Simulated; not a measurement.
# Run report: SiF₂, geometry relaxation

- system: SiF₂
- method: RKS PBE0-D4/def2-TZVP

Figures and captions count atoms from 1; the log counts them from 0 in places.

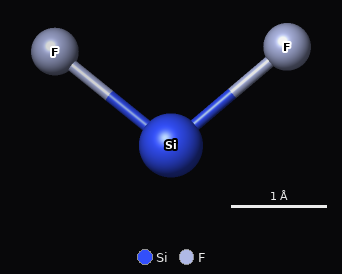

*The structure as given in the input (ball-and-stick view, seen at a tilt).*

Input file:
```yaml
crystal:
  periodic: [false, false, false]
  atoms:
    - {symbol: Si, position_ang: [-1.375737, 2.318720, 0.534879]}
    - {symbol: F, position_ang: [-0.049720, 2.741246, 1.331277]}
    - {symbol: F, position_ang: [-1.850732, 1.061098, 1.410003]}
basis:
  gaussian: {orbitals: def2-TZVP}
hamiltonian: {xc: pbe0, dispersion: d4}
relax: {f_tol: 0.005, max_steps: 200}
```

Hardware: 8 threads of Intel Xeon @ 2.50GHz, 31 GiB of memory available, shared host.

Launch command:
```bash
dft run in.yaml --threads 8 --pin off --events-out ev --progress --plain --max-ram 19148MiB
```

What the program printed:
```
Functional definition: PBE0
  name "PBE0"
  cite "Adamo & Barone, J. Chem. Phys. 110, 6158 (1999) doi:10.1063/1.478522"
  cite "Perdew, Burke & Ernzerhof, Phys. Rev. Lett. 77, 3865 (1996) doi:10.1103/PhysRevLett.77.3865"
  parent pbe
  parameter a = 0.25
  parameter kappa = 0.804
  parameter beta = 0.06672455060314922
  exchange = (1 - a)*pbe_x(kappa = kappa, mu = beta*pi^2/3) + a*exact_x
  correlation = pbe_c(beta = beta)
580 factors; their error is unknown
mean field evaluation 1: about -13305.0266 eV, gradient 4.6e1 eV
mean field evaluation 2: about -13299.0898 eV, gradient 8.0e1 eV
mean field evaluation 4: about -13307.9458 eV, gradient 6.2e-1 eV
mean field evaluation 8: about -13308.0043 eV, gradient 3.9e-2 eV
mean field -13308.00428678 eV, -489.0601370499 hartree, gradient 2.8e-5 eV, S^2 0.000000; 0 other end points of the search recorded, 0 dependent functions left out
the calculation of the forces begins
reference -13308.00430479 eV, -489.0601377117 hartree; 16, 16 occupied and 83, 83 virtual orbitals, 580 factors
relax step   1: F+E_penalty+E_count = -13308.03410564 eV  Δ(F+E_penalty+E_count) = +0.000e0 eV  max|allowed force component| = 9.189e-2 eV/Å  Δτ_max = 0.0000 Å  (24 SCF iters, accepted)
these checks for a lower state are left out or cut short: starts, cluster_reference, orbital_swaps, neighbouring_geometries, increment
580 factors; their error is unknown
mean field evaluation 16: about -13308.0044 eV, gradient 8.9e-2 eV
mean field -13308.00441022 eV, -489.0601415861 hartree, gradient 1.9e-5 eV, S^2 0.000000; 0 other end points of the search recorded, 0 dependent functions left out
the calculation of the forces begins
reference -13308.00442823 eV, -489.0601422479 hartree; 16, 16 occupied and 83, 83 virtual orbitals, 580 factors
relax step   2: F+E_penalty+E_count = -13308.03423013 eV  Δ(F+E_penalty+E_count) = -1.245e-4 eV  max|allowed force component| = 5.842e-2 eV/Å  Δτ_max = 0.0009 Å  (21 SCF iters, accepted)
these checks for a lower state are left out or cut short: starts, cluster_reference, orbital_swaps, neighbouring_geometries, increment
580 factors; their error is unknown
mean field -13308.00449272 eV, -489.0601446182 hartree, gradient 2.1e-5 eV, S^2 0.000000; 0 other end points of the search recorded, 0 dependent functions left out
the calculation of the forces begins
reference -13308.00451073 eV, -489.0601452799 hartree; 16, 16 occupied and 83, 83 virtual orbitals, 580 factors
relax step   3: F+E_penalty+E_count = -13308.03431444 eV  Δ(F+E_penalty+E_count) = -8.430e-5 eV  max|allowed force component| = 3.736e-4 eV/Å  Δτ_max = 0.0016 Å  (27 SCF iters, accepted)
580 factors; their error is unknown
mean field evaluation 32: about -13305.0370 eV, gradient 4.6e1 eV
```

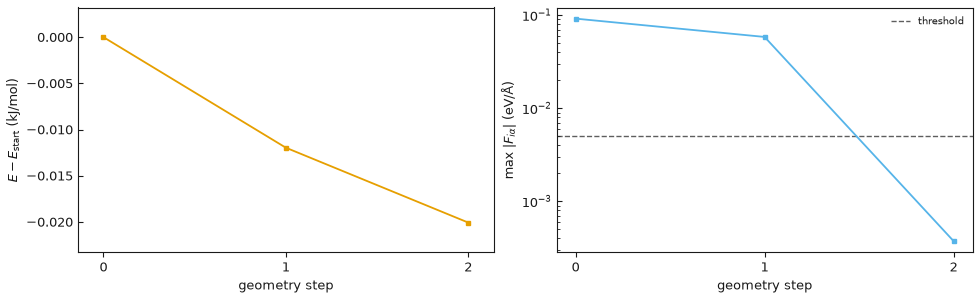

*Progress of the relaxation, step by step (the first geometry is step 0 here and step 1 in the log).*

After 2 geometry steps the energy has fallen by 0.02 kJ/mol. The largest force component goes from 0.092 to 0.00037 eV/Å. No atom moves by more than 0.005 Å after the best rigid fit.

```
mean field -13308.00449272 eV, -489.0601446182 hartree, gradient 2.1e-5 eV, S^2 0.000000; 1 other end points of the search recorded, 0 dependent functions left out
the calculation of the forces begins
reference -13308.00451073 eV, -489.0601452799 hartree; 16, 16 occupied and 83, 83 virtual orbitals, 580 factors
Total energy: -13308.03433244 eV, -489.0612412076 hartree
Atom 0 at    -1.374889     2.317581     0.536866 Å, force     0.000089     0.000156    -0.000081 eV/Å
Atom 1 at    -0.050123     2.741763     1.330359 Å, force     0.000211     0.000218    -0.000031 eV/Å
Atom 2 at    -1.851177     1.061720     1.408935 Å, force    -0.000300    -0.000374     0.000112 eV/Å
Dipole moment:    -0.093847     0.091979    -0.184211 e Å
```

Trajectory as extended XYZ (Å, eV, eV/Å), 3 frames, from step=1 to step=3:
```
3
Properties=species:S:1:pos:R:3:forces:R:3 step=1 energy=-13308.03411
Si   -1.3757    2.3187    0.5349    0.0366  -0.0550   0.0919
F    -0.0497    2.7412    1.3313   -0.0513  -0.0079  -0.0398
F    -1.8507    1.0611    1.4100    0.0148   0.0629  -0.0521
3
Properties=species:S:1:pos:R:3:forces:R:3 step=2 energy=-13308.03423
Si   -1.3754    2.3183    0.5356    0.0230  -0.0352   0.0584
F    -0.0499    2.7414    1.3309   -0.0323  -0.0048  -0.0252
F    -1.8509    1.0613    1.4096    0.0093   0.0400  -0.0333
3
Properties=species:S:1:pos:R:3:forces:R:3 step=3 energy=-13308.03431
Si   -1.3749    2.3176    0.5369    0.0001   0.0002  -0.0001
F    -0.0501    2.7418    1.3304    0.0002   0.0002   0.0000
F    -1.8512    1.0617    1.4089   -0.0003  -0.0004   0.0001
```

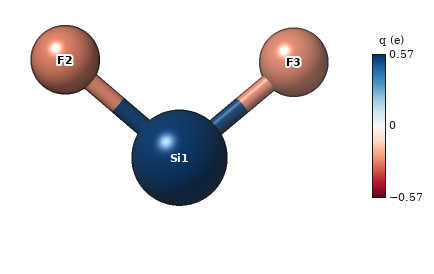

*Mulliken charges, as the colour of each atom (ball-and-stick view, seen at a tilt; atoms are numbered from 1 in the order of the input; Mulliken charges depend strongly on the basis).*

By element: Si +0.54 and F −0.27 e.

Summary:

```csv
quantity,value
outcome,converged
total energy,−13308.0343 eV
mean-field energy,−13308.0045 eV
dispersion energy,−0.0298 eV
SCF solution under orbital rotations,stable
largest force (length of the vector) at the end,under 0.001 eV/Å
dipole moment,1.09 D
wall time,1.4 s (CPU time 7.3 s)
peak memory,0.54 GiB
```
